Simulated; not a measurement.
# GaN: crystal structure

GaN (space group F4̄3m, No. 216), a = 4.455 Å. Cell and atoms were relaxed with LDA.

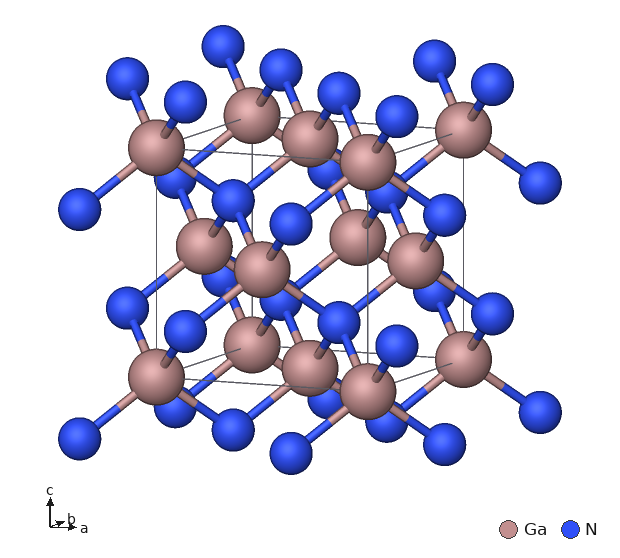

The frame is the conventional cell. Atoms beyond the cell are drawn where they complete the neighbours of those inside.

**By how many N atoms is Ga surrounded, and in which shape?** Four N, at the corners of a regular tetrahedron, 1.93 Å away.

**And seen from N: to which atoms is it bound?** To four Ga.

**Which formula do these two numbers give?** Each Ga has 4 bonds to N and each N has 4 to Ga, so there is 4/4 = 1 N for each Ga: GaN.

Run time: 7.2 s on 4 threads of Intel Xeon at 2.70GHz, shared host (cell relaxation, LDA, GaN, 2 atoms, k-mesh 10×10×10, cutoff 420 eV).
